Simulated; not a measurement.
# CHNSi (singlet): a spread of methods, bases and active spaces

Aim: run CHNSi (singlet) at one geometry under a spread of methods, basis sets, frozen cores, active spaces and options, and see what each costs and gives.

Method: the settings change from run to run; program: unnamed code, Gaussian basis.

**1. The geometry**

The geometry is a PBE0/def2-TZVP stationary point (not a proven minimum) of the parent state, kept for this charge and spin.

4 atoms, charge 0, spin multiplicity 1.

Atoms are counted from 1 here; the program's logs count them from 0.

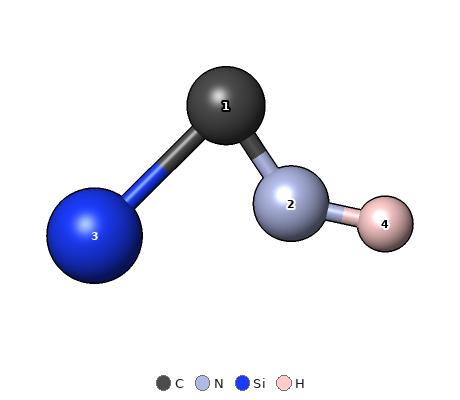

The structure; carbon dark grey, nitrogen light blue, silicon blue, hydrogen pink; atoms are numbered from 1 in the order of the file.

**2. CCSD on RHF/def2-SVPD**

File in.yaml:

```yaml
crystal:
  periodic: [false, false, false]
  atoms:
    - {symbol: C, position_ang: [0.000000, -0.784833, 0.780179]}
    - {symbol: N, position_ang: [0.000000, 0.409287, 1.114041]}
    - {symbol: Si, position_ang: [0.000000, 0.098619, -0.960690]}
    - {symbol: H, position_ang: [0.000000, 0.916592, 1.991118]}
basis:
  gaussian: {orbitals: def2-SVPD}
magnetization: {spin_polarized: false}
correlation: {method: ccsd, electrons: outside_noble_gas}
```

Command:

```console
$ dft run in.yaml --threads 1 --pin off --events-out ev --progress --plain --max-ram 2393MiB
```

Output, cut to the lines that bear on the results:

```text
Functional definition: HF
  name "HF"
  cite "Fock, Z. Phys. 61, 126 (1930) doi:10.1007/BF01340294"
  parent pbe
[...]
707 factors; integrals over basis functions are off by at most 9.8e-4 eV
[...]
mean field -10381.37966145 eV, -381.5086658063 hartree, gradient 1.4e-6 eV, S^2 0.000000; 3 other end points of the search recorded, 0 dependent functions left out; unrestricted orbitals would lower it
determinant -10381.37966145 eV, -381.5086658063 hartree, with singles and doubles -10392.32996636 eV, -381.9110820894 hartree
determinant -10378.30080103 eV, -381.3955197731 hartree, with singles and doubles -10389.54166453 eV, -381.8086138873 hartree
7 core orbitals not correlated: weight in the atoms' cores, before any rotation towards them, 1.000 or more for the frozen orbitals, at most 0.000 for the correlated occupied ones
reference -10381.37966145 eV, -381.5086658063 hartree; 7, 7 occupied and 58, 58 virtual orbitals, 707 factors
second order -10.27561004 eV of doubles, -0.00000000 eV of singles
cycle   1  -10.91956958 eV  change   -2.0e-1 eV  update   2.4e-2
[...]
cycle  10  -10.93755648 eV  change   -8.0e-7 eV  update   1.1e-5
Total energy: -10392.31721792 eV, -381.9106135930 hartree
```

Run time: 12 s. Hardware: 1 thread of Intel Xeon at 2.50GHz, shared host.

From the report: correlation -10.9376 eV; T1 0.027; largest double amplitude 0.08.

**3. MP2 on RHF/cc-pVDZ**

Edit in.yaml of step 2 so:

```diff
@@ -8,4 +8,5 @@
 basis:
-  gaussian: {orbitals: def2-SVPD}
+  gaussian: {orbitals: cc-pVDZ}
 magnetization: {spin_polarized: false}
-correlation: {method: ccsd, electrons: outside_noble_gas}
+correlation: {method: mp2, electrons: outside_noble_gas}
+output: {forces: true}
```

Launched as before.

Output, cut to the lines that bear on the results:

```text
Functional definition: HF
  name "HF"
  cite "Fock, Z. Phys. 61, 126 (1930) doi:10.1007/BF01340294"
  parent pbe
[...]
499 factors; integrals over basis functions are off by at most 1.4e-3 eV
[...]
mean field -10385.90032775 eV, -381.6747972288 hartree, gradient 2.4e-6 eV, S^2 0.000000; 4 other end points of the search recorded, 0 dependent functions left out; unrestricted orbitals would lower it
7 core orbitals not correlated: weight in the atoms' cores, before any rotation towards them, 1.000 or more for the frozen orbitals, at most 0.000 for the correlated occupied ones
reference -10385.90032775 eV, -381.6747972288 hartree; 7, 7 occupied and 37, 37 virtual orbitals, 499 factors
second order -9.84379146 eV of doubles, -0.00000000 eV of singles
[...]
Total energy: -10395.74411921 eV, -382.0365498926 hartree
Atom 0 at     0.000000    -0.784833     0.780179 Å, force     0.000000    -5.013785     1.021675 eV/Å
Atom 1 at     0.000000     0.409287     1.114041 Å, force    -0.000000     3.230534    -2.970435 eV/Å
Atom 2 at     0.000000     0.098619    -0.960690 Å, force    -0.000000     1.585467     1.480060 eV/Å
Atom 3 at     0.000000     0.916592     1.991118 Å, force     0.000000     0.197784     0.468701 eV/Å
Dipole moment:     0.000000     0.411444     0.027863 e Å
```

Run time: 3.4 s. Hardware: 1 thread of Intel Xeon at 2.50GHz, shared host.

**4. HF/def2-mTZVP**

Edit in.yaml of step 3 so:

```diff
@@ -8,5 +8,5 @@
 basis:
-  gaussian: {orbitals: cc-pVDZ}
+  gaussian: {orbitals: def2-mTZVP}
 magnetization: {spin_polarized: false}
-correlation: {method: mp2, electrons: outside_noble_gas}
-output: {forces: true}
+hamiltonian: {xc: hf}
+output: {forces: true, orbitals: {seedname: orbitals}}
```

The command is unchanged.

Output, cut to the lines that bear on the results:

```text
Functional definition: HF
  name "HF"
  cite "Fock, Z. Phys. 61, 126 (1930) doi:10.1007/BF01340294"
  parent pbe
[...]
547 factors; integrals over basis functions are off by at most 1.1e-3 eV
[...]
mean field -10386.44415816 eV, -381.6947826279 hartree, gradient 1.1e-5 eV, S^2 0.000000; 0 other end points of the search recorded, 0 dependent functions left out
[...]
reference -10386.44415816 eV, -381.6947826279 hartree; 14, 14 occupied and 49, 49 virtual orbitals, 547 factors
Total energy: -10386.44415816 eV, -381.6947826279 hartree
Atom 0 at     0.000000    -0.784833     0.780179 Å, force    -0.000000    -2.666787     1.511669 eV/Å
Atom 1 at     0.000000     0.409287     1.114041 Å, force     0.000000     1.756229    -3.805536 eV/Å
Atom 2 at     0.000000     0.098619    -0.960690 Å, force     0.000000     1.498569     2.558883 eV/Å
Atom 3 at     0.000000     0.916592     1.991118 Å, force    -0.000000    -0.588011    -0.265015 eV/Å
Dipole moment:    -0.000000     0.387996    -0.204963 e Å
```

It took 2 s on 1 thread of Intel Xeon at 2.50GHz, shared host.

**5. CCSD on RHF/def2-mTZVP**

Edit in.yaml of step 4 so:

```diff
@@ -10,3 +10,3 @@
 magnetization: {spin_polarized: false}
-hamiltonian: {xc: hf}
-output: {forces: true, orbitals: {seedname: orbitals}}
+correlation: {method: ccsd, electrons: outside_noble_gas}
+output: {forces: true}
```

Launched as before.

Output, cut to the lines that bear on the results:

```text
Functional definition: HF
  name "HF"
  cite "Fock, Z. Phys. 61, 126 (1930) doi:10.1007/BF01340294"
  parent pbe
[...]
547 factors; integrals over basis functions are off by at most 1.1e-3 eV
[...]
mean field -10386.44415816 eV, -381.6947826279 hartree, gradient 2.4e-6 eV, S^2 0.000000; 4 other end points of the search recorded, 0 dependent functions left out; unrestricted orbitals would lower it
[...]
determinant -10386.44415816 eV, -381.6947826279 hartree, with singles and doubles -10397.10775307 eV, -382.0866625127 hartree
determinant -10383.46707175 eV, -381.5853767199 hartree, with singles and doubles -10394.27673321 eV, -381.9826244517 hartree
7 core orbitals not correlated: weight in the atoms' cores, before any rotation towards them, 1.000 or more for the frozen orbitals, at most 0.000 for the correlated occupied ones
reference -10386.44415816 eV, -381.6947826279 hartree; 7, 7 occupied and 49, 49 virtual orbitals, 547 factors
second order -10.07925875 eV of doubles, -0.00000000 eV of singles
cycle   1  -10.66338218 eV  change    2.1e-4 eV  update   2.8e-3
[...]
cycle   9  -10.66429191 eV  change    3.3e-6 eV  update   7.4e-7
[...]
Total energy: -10397.10845007 eV, -382.0866881269 hartree
Atom 0 at     0.000000    -0.784833     0.780179 Å, force    -0.000000    -3.831389     1.073455 eV/Å
Atom 1 at     0.000000     0.409287     1.114041 Å, force    -0.000000     2.433203    -3.242566 eV/Å
Atom 2 at     0.000000     0.098619    -0.960690 Å, force     0.000000     1.428008     1.868399 eV/Å
Atom 3 at     0.000000     0.916592     1.991118 Å, force    -0.000000    -0.029821     0.300713 eV/Å
Dipole moment:    -0.000000     0.408941    -0.109093 e Å
```

It took 13 s on 1 thread of Intel Xeon at 2.50GHz, shared host.

From the report: correlation -10.6643 eV; T1 0.026; largest double amplitude 0.09.

**6. MP2 on UHF/cc-pVDZ**

Edit in.yaml of step 5 so:

```diff
@@ -8,5 +8,6 @@
 basis:
-  gaussian: {orbitals: def2-mTZVP}
-magnetization: {spin_polarized: false}
-correlation: {method: ccsd, electrons: outside_noble_gas}
+  gaussian: {orbitals: cc-pVDZ}
+magnetization: {spin_polarized: true, initial_magnetization: 0}
+correlation: {method: mp2, electrons: outside_noble_gas}
+accuracy: high
 output: {forces: true}
```

Launched as before.

Output, cut to the lines that bear on the results:

```text
Functional definition: HF
  name "HF"
  cite "Fock, Z. Phys. 61, 126 (1930) doi:10.1007/BF01340294"
  parent pbe
[...]
1116 factors; integrals over basis functions are off by at most 3.5e-9 eV
[...]
mean field -10386.55190325 eV, -381.6987421868 hartree, gradient 1.5e-8 eV, S^2 1.084196; 11 other end points of the search recorded, 0 dependent functions left out
7 core orbitals not correlated: weight in the atoms' cores, before any rotation towards them, 1.000 or more for the frozen orbitals, at most 0.000 for the correlated occupied ones
reference -10386.55190325 eV, -381.6987421868 hartree; 7, 7 occupied and 37, 37 virtual orbitals, 1116 factors
second order -8.91056696 eV of doubles, -0.00000000 eV of singles
[...]
Total energy: -10395.46247021 eV, -382.0261994828 hartree
Atom 0 at     0.000000    -0.784833     0.780179 Å, force    -0.000000    -1.057322     0.258369 eV/Å
Atom 1 at     0.000000     0.409287     1.114041 Å, force     0.000000     0.644071     0.107580 eV/Å
Atom 2 at     0.000000     0.098619    -0.960690 Å, force    -0.000000     0.195775    -0.772317 eV/Å
Atom 3 at     0.000000     0.916592     1.991118 Å, force    -0.000000     0.217476     0.406368 eV/Å
Dipole moment:     0.000000     0.239850     0.421541 e Å
```

Wall time 20 s (1 thread of Intel Xeon at 2.50GHz, shared host).

From the report: ⟨S²⟩ of the determinant 1.084 (pure singlet: 0.00). The determinant is far from a pure spin state, so its energy mixes those of several spin states (harmless only where they are near-degenerate, as at dissociation).

**7. CCSD(T) on RHF/cc-pVDZ**

Edit in.yaml of step 6 so:

```diff
@@ -9,5 +9,4 @@
   gaussian: {orbitals: cc-pVDZ}
-magnetization: {spin_polarized: true, initial_magnetization: 0}
-correlation: {method: mp2, electrons: outside_noble_gas}
-accuracy: high
-output: {forces: true}
+magnetization: {spin_polarized: false}
+hamiltonian: {pseudopotentials: {relativity: scalar}}
+correlation: {method: ccsd_t, electrons: outside_noble_gas}
```

The command is unchanged.

Output, cut to the lines that bear on the results:

```text
Functional definition: HF
  name "HF"
  cite "Fock, Z. Phys. 61, 126 (1930) doi:10.1007/BF01340294"
  parent pbe
[...]
499 factors; integrals over basis functions are off by at most 1.4e-3 eV
[...]
mean field -10401.80844042 eV, -382.2594095865 hartree, gradient 2.4e-6 eV, S^2 0.000000; 4 other end points of the search recorded, 0 dependent functions left out; unrestricted orbitals would lower it
determinant -10401.80844042 eV, -382.2594095865 hartree, with singles and doubles -10412.36273882 eV, -382.6472728985 hartree
determinant -10398.87507182 eV, -382.1516102789 hartree, with singles and doubles -10409.63356467 eV, -382.5469775984 hartree
7 core orbitals not correlated: weight in the atoms' cores, before any rotation towards them, 1.000 or more for the frozen orbitals, at most 0.000 for the correlated occupied ones
reference -10401.80844042 eV, -382.2594095865 hartree; 7, 7 occupied and 37, 37 virtual orbitals, 499 factors
second order -9.84660561 eV of doubles, -0.00000000 eV of singles
cycle   1  -10.55399010 eV  change    3.1e-4 eV  update   2.9e-3
[...]
cycle   7  -10.55498207 eV  change    3.4e-6 eV  update   1.0e-5
perturbative correction -0.51789140 eV, -0.0190321579 hartree
Total energy: -10412.88131389 eV, -382.6663301809 hartree
Relativity: scalar
```

It took 5.5 s on 1 thread of Intel Xeon at 2.50GHz, shared host.

From the report: correlation -11.0729 eV; T1 0.027; largest double amplitude 0.10.

**8. CISD/cc-pVDZ**

Edit in.yaml of step 7 so:

```diff
@@ -9,4 +9,3 @@
   gaussian: {orbitals: cc-pVDZ}
-magnetization: {spin_polarized: false}
-hamiltonian: {pseudopotentials: {relativity: scalar}}
-correlation: {method: ccsd_t, electrons: outside_noble_gas}
+correlation: {active_space: {ras: {orbitals: [7, 0, 37], electrons: 14, max_holes: 2, max_particles: 2}, fixed_orbitals: true}}
+scf: {lower_state_search: light}
```

Launched as before.

Output:

```text
Functional definition: HF
  name "HF"
  cite "Fock, Z. Phys. 61, 126 (1930) doi:10.1007/BF01340294"
  parent pbe
  exchange = exact_x
  correlation = 0
499 factors; integrals over basis functions are off by at most 1.4e-3 eV
mean field evaluation 1: about -10383.7413 eV, gradient 2.6e1 eV
mean field evaluation 2: about -10383.7443 eV, gradient 2.6e1 eV
mean field evaluation 4: about -10385.8602 eV, gradient 3.2e0 eV
mean field evaluation 8: about -10385.9003 eV, gradient 8.9e-4 eV
mean field evaluation 16: about -10382.9642 eV, gradient 1.3e-1 eV
mean field evaluation 32: about -10380.1753 eV, gradient 8.9e0 eV
mean field -10385.90032775 eV, -381.6747972288 hartree, gradient 2.4e-6 eV, S^2 0.000000; 4 other end points of the search recorded, 0 dependent functions left out
reference -10385.90032775 eV, -381.6747972288 hartree; 14, 14 occupied and 37, 37 virtual orbitals, 499 factors
state -10395.20275574 eV, -382.0166551521 hartree
Total energy: -10395.20275574 eV, -382.0166551521 hartree
```

It took 6.5 s on 1 thread of Intel Xeon at 2.50GHz, shared host.

From the report: 50,558 determinants.

**9. CISD/cc-pVDZ**

Edit in.yaml of step 8 so:

```diff
@@ -10,2 +10,3 @@
 correlation: {active_space: {ras: {orbitals: [7, 0, 37], electrons: 14, max_holes: 2, max_particles: 2}, fixed_orbitals: true}}
-scf: {lower_state_search: light}
+accuracy: high
+output: {forces: true}
```

The command is unchanged.

Output, cut to the lines that bear on the results:

```text
Functional definition: HF
  name "HF"
  cite "Fock, Z. Phys. 61, 126 (1930) doi:10.1007/BF01340294"
  parent pbe
[...]
1116 factors; integrals over basis functions are off by at most 3.5e-9 eV
[...]
mean field -10385.90037292 eV, -381.6747988886 hartree, gradient 3.2e-8 eV, S^2 0.000000; 4 other end points of the search recorded, 0 dependent functions left out
reference -10385.90037292 eV, -381.6747988886 hartree; 14, 14 occupied and 37, 37 virtual orbitals, 1116 factors
state -10395.20281113 eV, -382.0166571873 hartree
[...]
Total energy: -10395.20281113 eV, -382.0166571873 hartree
Atom 0 at     0.000000    -0.784833     0.780179 Å, force     0.000000    -4.482664     1.323854 eV/Å
Atom 1 at     0.000000     0.409287     1.114041 Å, force    -0.000000     2.952013    -3.324022 eV/Å
Atom 2 at     0.000000     0.098619    -0.960690 Å, force    -0.000000     1.643053     1.766246 eV/Å
Atom 3 at     0.000000     0.916592     1.991118 Å, force     0.000000    -0.112402     0.233921 eV/Å
Dipole moment:     0.000000     0.392105    -0.058511 e Å
```

It took 16 s on 1 thread of Intel Xeon at 2.50GHz, shared host.

From the report: 50,558 determinants.

**10. CCSDT on UHF/STO-3G**

Edit in.yaml of step 9 so:

```diff
@@ -8,5 +8,5 @@
 basis:
-  gaussian: {orbitals: cc-pVDZ}
-correlation: {active_space: {ras: {orbitals: [7, 0, 37], electrons: 14, max_holes: 2, max_particles: 2}, fixed_orbitals: true}}
-accuracy: high
+  gaussian: {orbitals: STO-3G}
+magnetization: {spin_polarized: true, initial_magnetization: 0}
+correlation: {method: ccsdt, electrons: valence}
 output: {forces: true}
```

Same command.

Output, cut to the lines that bear on the results:

```text
Functional definition: HF
  name "HF"
  cite "Fock, Z. Phys. 61, 126 (1930) doi:10.1007/BF01340294"
  parent pbe
[...]
350 factors; integrals over basis functions are off by at most 2.7e-8 eV
[...]
mean field -10262.35990776 eV, -377.1347705328 hartree, gradient 2.8e-6 eV, S^2 1.097811; 15 other end points of the search recorded, 0 dependent functions left out
determinant -10262.35990776 eV, -377.1347705328 hartree, with singles and doubles -10266.54107507 eV, -377.2884255973 hartree
determinant -10261.71375981 eV, -377.1110250335 hartree, with singles and doubles -10266.48384793 eV, -377.2863225389 hartree
determinant -10261.56213372 eV, -377.1054528775 hartree, with singles and doubles -10266.54744142 eV, -377.2886595563 hartree
determinant -10259.25160696 eV, -377.0205425853 hartree, with singles and doubles -10263.31026536 eV, -377.1696955304 hartree
[...]
7 core orbitals not correlated: weight in the atoms' cores, before any rotation towards them, 1.000 or more for the frozen orbitals, at most 0.000 for the correlated occupied ones
reference -10261.56213372 eV, -377.1054528775 hartree; 7, 7 occupied and 6, 6 virtual orbitals, 350 factors
second order -4.15038033 eV of doubles, -0.00000000 eV of singles
cycle   1  -4.49658550 eV  change   -3.5e-1 eV  update   1.3e-1
[...]
cycle  20  -5.24534482 eV  change    2.3e-7 eV  update   7.9e-7
[...]
Total energy: -10266.80747853 eV, -377.2982157441 hartree
Atom 0 at     0.000000    -0.784833     0.780179 Å, force    -0.000000    -9.009636     0.612522 eV/Å
Atom 1 at     0.000000     0.409287     1.114041 Å, force     0.000000     6.019004    -5.051807 eV/Å
Atom 2 at     0.000000     0.098619    -0.960690 Å, force     0.000000     2.015148     2.246999 eV/Å
Atom 3 at     0.000000     0.916592     1.991118 Å, force     0.000000     0.975485     2.192286 eV/Å
Dipole moment:    -0.000000     0.433328    -0.170963 e Å
```

It took 15 s on 1 thread of Intel Xeon at 2.50GHz, shared host.

From the report: ⟨S²⟩ of the determinant 0.000 (pure singlet: 0.00); correlation -5.2453 eV; T1 0.031; largest double amplitude 0.19.

**11. The runs in one table**

| level | correlated | functions | energy (eV) | time |
| --- | --- | --- | --- | --- |
| CCSD on RHF/def2-SVPD | outside noble gas | 72 | -10392.3172 | 12 s |
| MP2 on RHF/cc-pVDZ | outside noble gas | 51 | -10395.7441 | 3.4 s |
| HF/def2-mTZVP |  | 63 | -10386.4442 | 2 s |
| CCSD on RHF/def2-mTZVP | outside noble gas | 63 | -10397.1085 | 13 s |
| MP2 on UHF/cc-pVDZ | outside noble gas | 51 | -10395.4625 | 20 s |
| CCSD(T) on RHF/cc-pVDZ (relativity set) | outside noble gas | 51 | -10412.8813 | 5.5 s |
| CISD/cc-pVDZ | valence | 51 | -10395.2028 | 6.5 s |
| CISD/cc-pVDZ | outside noble gas | 51 | -10395.2028 | 16 s |
| CCSDT on UHF/STO-3G | valence | 20 | -10266.8075 | 15 s |

**12. Outcome**

```
quantity                     value
    runs                         9
quickest        HF/def2-mTZVP, 2 s
 slowest  MP2 on UHF/cc-pVDZ, 20 s
```

**Reading.** Total energies in different bases, with other cores or another treatment of relativity can't be set against each other. MP2 on UHF/cc-pVDZ took 10 times as long as HF/def2-mTZVP; the jobs differ in more than the method.
